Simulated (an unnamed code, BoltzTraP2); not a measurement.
# ZnO (zincite): band edges, effective masses and transport

Wanted: the gap, valleys, effective masses and constant-relaxation-time transport of ZnO (zincite).

Calculated with the unnamed code; DFT PBE, scalar-relativistic, plane waves, PAW.

Experimental background.

For ZnO, wurtzite (bulk crystal), “Band structure of ZnO from resonant x-ray emission spectroscopy” (2008, arxiv:0805.4641) quotes earlier work: band gap (fundamental direct gap at Gamma, experimental literature value) 3.4 eV [Rounded literature value quoted in passing for comparison with theory; sample, method and …].

Most raw output is cut from this account.

## Step 1: Set-up

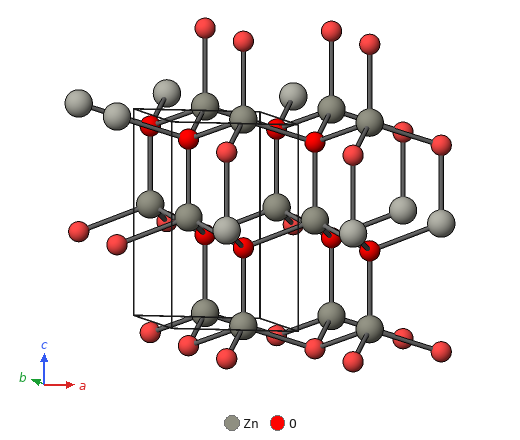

The starting structure, seen slightly off an axis (zinc grey, oxygen red). 2×2×1 cells are drawn. Some periodic images of atoms are drawn too.

## Step 2: A first look on a coarse mesh

A coarse mesh with broad smearing shows cheaply whether there is a gap and how far the cell is from rest. The later settings follow from it.

Input file input.yaml:

```yaml
crystal:
  lattice:
    - [3.249308, 0.0, 0.0]
    - [-1.624654, 2.813983, 0.0]
    - [0.0, 0.0, 5.205709]
  atoms:
    - { symbol: Zn, position: [0.333333, 0.666667, 0.5] }
    - { symbol: Zn, position: [0.666667, 0.333333, 0.0] }
    - { symbol: O, position: [0.666667, 0.333333, 0.37901] }
    - { symbol: O, position: [0.333333, 0.666667, 0.87901] }
kpoints:
  mp_grid: { grid: [6, 6, 4] }
hamiltonian:
  xc: pbe
scf:
  occupations: { method: gaussian, width: 0.05 }
output:
  forces: true
  stress: true
  eigenvalues: true
```

Started as:

```sh
> dft run input.yaml --threads 4 --pin off --max-ram 9216MiB --backend cpu --events-out ev --progress --plain --runs-dir out
```

The job ended after 1.1 s (4 threads of Arm Neoverse V2, shared host; peak memory 0.32 GiB; 2.5 s of CPU time).

A gap read on the k-mesh alone can miss the band edges.

This step gave:

| Item | Value |
| --- | --- |
| free energy | -7773.6644 eV |
| pressure | 4.912 GPa |
| energy per atom | -1943.4161 eV |
| volume per atom | 11.90 Å³ |
| VBM k | 0, 0, 0 |
| CBM k | 0, 0, 0 |
| gap on the ground-state mesh | 0.8034 eV |
| direct gap on the ground-state mesh | 0.8034 eV |

Force by atom:

```csv
atom,x (eV/Å),y (eV/Å),z (eV/Å),size
Zn1,0.0000,0.0000,-0.0697,0.0697
Zn2,0.0000,0.0000,-0.0697,0.0697
O3,0.0000,0.0000,0.0697,0.0697
O4,0.0000,0.0000,0.0697,0.0697
```

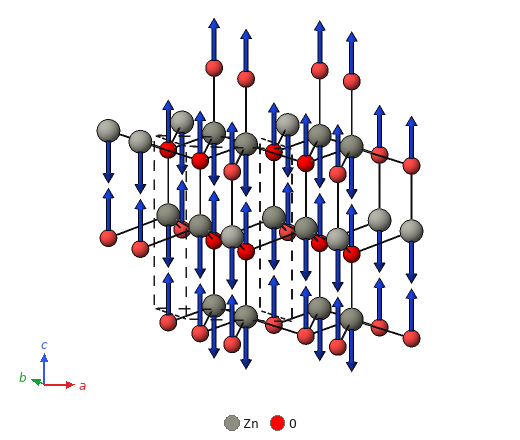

Force as arrows, the longest 0.0697 eV/Å. 2×2×1 cells are drawn. Some periodic images of atoms are drawn too.

The cell starts compressed (4.9 GPa), and the mesh shows a gap of 0.80 eV.

## Step 3: The cell as tabulated

The cell keeps its given size, so that the results do not carry the functional's error in volume. The ions relax in it.

input.yaml, the sections that differ from step 2:

```yaml
kpoints:
  mp_grid: { grid: [9, 9, 6] }
scf:
  occupations: { method: gaussian, width: 0.02 }
output:
  forces: true
  stress: true
  eigenvalues: true
  populations: true
  write_density: true
  write_potential: true
  elf: true
  volumetric_format: npy
relax:
  adjacent_minimum: "off"
  f_tol: 0.001
  max_steps: 60
# crystal, hamiltonian: as in step 2
```

It took 6.2 s on 4 threads; peak memory 0.4 GiB.

Step by step:

```csv
step,energy less that of the first step (eV),largest force component (eV/Å)
1,0.0000,0.0698
2,-0.0002,0.0563
3,-0.0007,0.0023
4,-0.0007,0.0024
5,-0.0007,0.0001
```

The run keeps the 12 symmetry operations that it works with, so distortions that break them were not tested.

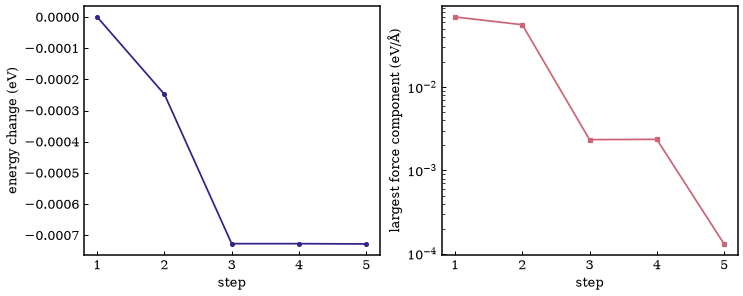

Energy and largest force along the relaxation.

Final coordinates:

```xyz
4
Lattice="3.2493 0.0000 0.0000 -1.6247 2.8140 0.0000 0.0000 0.0000 5.2057" Properties=species:S:1:pos:R:3 pbc="T T T"
Zn    0.0000    1.8760    2.5976
Zn    1.6247    0.9380   -0.0053
O     1.6247    0.9380    1.9783
O     0.0000    1.8760    4.5812
```

This step gave:

```
free energy                         : -7773.6672 eV
pressure                            : 4.901 GPa
energy per atom                     : -1943.4168 eV
gap on the ground-state mesh        : 0.8035 eV
direct gap on the ground-state mesh : 0.8035 eV
```

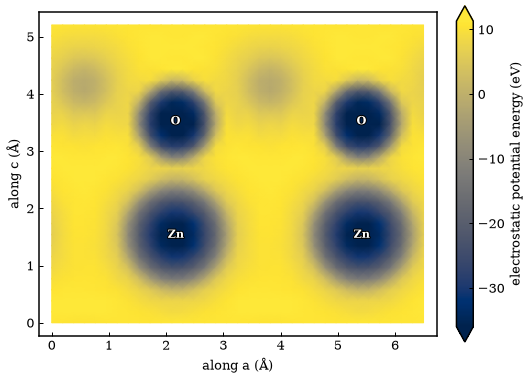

Electrostatic potential energy in the ac plane at fractional y = 0.333, with atoms of Zn and O within 0.2 Å of it. With pseudopotentials it is smooth inside the atoms' cores, unlike the true potential. The map starts off the cell's origin, so that atoms lie inside it.

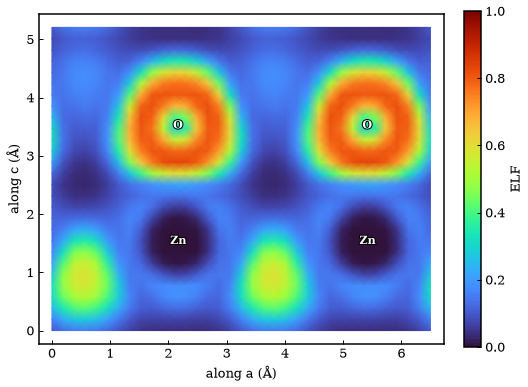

ELF in the ac plane at fractional y = 0.333, with atoms of Zn and O within 0.2 Å of it. It is the smooth field of the valence electrons, not physical close to the nuclei. The map starts off the cell's origin, so that atoms lie inside it.

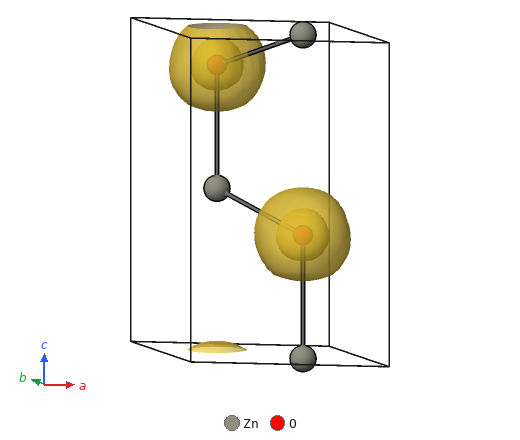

Surface of ELF = 0.75.

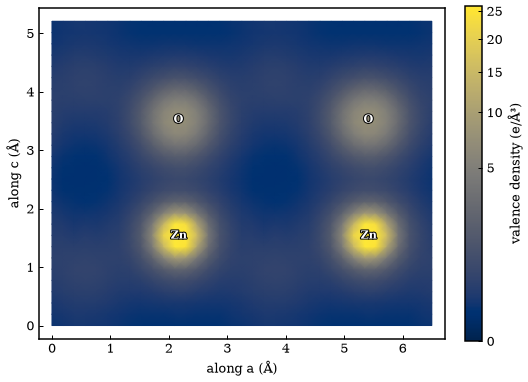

Valence density in the ac plane at fractional y = 0.333, with atoms of Zn and O within 0.2 Å of it. It is the smooth field of the valence electrons, not physical close to the nuclei. The map starts off the cell's origin, so that atoms lie inside it. The colour scale is stretched toward low values.

First to last step the energy falls by 0.001 eV; the largest move, 0.005 Å, is that of Zn2 and 3 other atoms alike.

## Step 4: Bands over the whole zone

A mesh of 24×24×12 points at fixed density shows where the extrema lie and feeds the interpolation.

Input file input.yaml:

```yaml
crystal:
  lattice:
    - [3.2493078425, 0.0, 0.0]
    - [-1.6246539213, 2.8139831364, 0.0]
    - [0.0, 0.0, 5.205709]
  atoms:
    - { symbol: Zn, position: [0.3333333333, 0.6666666667, 0.4989844651] }
    - { symbol: Zn, position: [0.6666666667, 0.3333333333, -0.0010155349] }
    - { symbol: O, position: [0.6666666667, 0.3333333333, 0.3800255349] }
    - { symbol: O, position: [0.3333333333, 0.6666666667, 0.8800255349] }
kpoints:
  mp_grid: { grid: [9, 9, 6] }
  band_path:
    path:
      - [[0.0, 0.0, 0.0], [0.5, 0.0, 0.0], [0.33333333, 0.33333333, 0.0], [0.0, 0.0, 0.0], [0.0, 0.0, 0.5], [0.5, 0.0, 0.5], [0.33333333, 0.33333333, 0.5], [0.0, 0.0, 0.5]]
      - [[0.5, 0.0, 0.5], [0.5, 0.0, 0.0]]
      - [[0.33333333, 0.33333333, 0.5], [0.33333333, 0.33333333, 0.0]]
    npoints: 8
hamiltonian:
  xc: pbe
scf:
  occupations: { method: gaussian, width: 0.01 }
  n_extra_bands: 10
output:
  eigenvalues: true
  boltztrap: { nscf_kmesh: [24, 24, 12] }
checkpoint:
  read: start.run
  write: ck
  compress: false
  write_wavefunctions: false
  write_every: 100000
```

It took 12 s on 4 threads; peak memory 0.48 GiB; 47 s of CPU time.

Numbers from this step:

```yaml
free_energy: -7773.6673 eV
gap_on_the_ground_state_mesh: 0.8036 eV
direct_gap_on_the_ground_state_mesh: 0.8036 eV
```

The electronic bands at the labelled points (eV, zero at the Fermi level of the run; v1 is the highest filled band, c1 the lowest empty one):

```csv
point,v4,v3,v2,v1,c1,c2
Γ,-1.20,-0.49,-0.40,-0.40,0.40,4.82
M,-3.22,-2.67,-1.67,-1.25,5.39,6.47
K,-3.93,-2.31,-2.31,-2.14,7.29,7.29
Γ,-1.20,-0.49,-0.40,-0.40,0.40,4.82
A,-0.79,-0.79,-0.79,-0.79,3.07,3.07
L,-1.92,-1.92,-1.75,-1.75,5.34,5.34
H,-3.10,-3.10,-1.62,-1.62,7.62,7.62
A,-0.79,-0.79,-0.79,-0.79,3.07,3.07
jump to L,-1.92,-1.92,-1.75,-1.75,5.34,5.34
M,-3.22,-2.67,-1.67,-1.25,5.39,6.47
jump to H,-3.10,-3.10,-1.62,-1.62,7.62,7.62
K,-3.93,-2.31,-2.31,-2.14,7.29,7.29
```

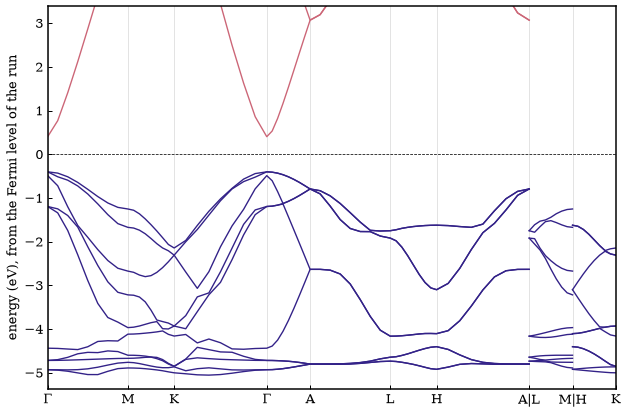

Electronic bands along the path; lines of filled and empty bands in two colours.

On this path the gap is direct, 0.80 eV, with the valence top at Γ and the conduction bottom at Γ.

## Step 5: Curvature at the band edges

The curvature is taken from levels at small steps around each extremum, in 13 directions and at two step lengths.

input.yaml, the sections that differ from step 4:

```yaml
kpoints:
  mp_grid: { grid: [9, 9, 6] }
output:
  eigenvalues: true
  eigenstates:
    kpoints:
      - [0.0, 0.0, 0.0]
      - [0.004137147, -0.002068574, 0.0]
      - [0.0, 0.003582875, 0.0]
      - [0.0, 0.0, 0.006628115]
      - [0.002925405, 0.001070772, 0.0]
      - [0.002925405, -0.003996177, 0.0]
      - [0.002925405, -0.001462702, 0.004686785]
      - [0.002925405, -0.001462702, -0.004686785]
      [... 98 more points cut here ...]
# crystal, hamiltonian, scf, checkpoint: as in step 4
```

Elapsed: 4.4 s, on 4 threads; peak memory 0.37 GiB.

This step gave:

```yaml
gap: 0.8036 eV
least_direct_gap_at_the_extrema: 0.8036 eV
```

Principal masses from central differences at 0.008 and 0.03 1/Å; none where several bands meet, where no mass tensor could be fitted or where the gap at the point is too small for a parabola. Band extrema:

```csv
band,point,k1,k2,k3,valleys in the zone,degeneracy,E - E_VBM (eV),direct gap there (eV),m1 (m_e),m2 (m_e),m3 (m_e),DOS mass of one valley (m_e),conductivity mass (m_e),non-parabolicity (1/eV)
conduction,Γ,0,0,0,1,1,0.8036,0.8036,0.145,0.145,0.148,0.146,0.146,-
valence,Γ,0,0,0,1,2,0,0.8036,-,-,-,-,-,-
```

Cartesian directions of the cell. Directional masses, by row:

```csv
band,point,branch from the edge,offset from the edge (eV),m along 100 (m_e),m along 010 (m_e),m along 001 (m_e),m along 110 (m_e),m along 101 (m_e),m along 011 (m_e),m along 111 (m_e)
conduction,Γ,1,0,0.145,0.145,0.148,0.145,0.146,0.146,0.146
valence,Γ,1,0,2.21,2.19,2.92,2.18,2.49,2.49,2.25
valence,Γ,2,0,0.161,0.161,2.92,0.161,0.307,0.307,0.236
valence,Γ,3,0.0877,2.24,2.24,0.163,2.24,0.304,0.304,0.429
```

The band alignment (eV, zero at the valence-band maximum):

```csv
,energy (eV)
conduction Γ,0.80
valence Γ,0.00
valence Γ,0.00
valence Γ,-0.09
```

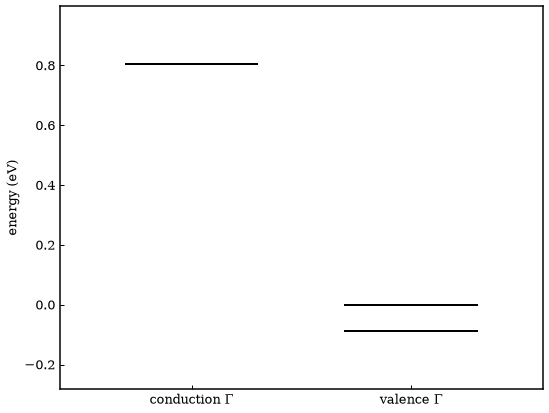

Band alignment.

The refined gap is 0.804 eV, within a few meV of the value on the ground-state mesh.

[end of part 1 of 2]

[Launcher and loader lines and one remark on files are left out of these logs.]

[Logs are printed without paths, hosts, clocks, repeated set-up lines and the standing remarks that a program may print on its own settings, such as how far it seeks lower states.]

[Hosts, paths, dates, database ids (printed as entryN), source tags and the programs' standing remarks are cut or masked in the printed files.]
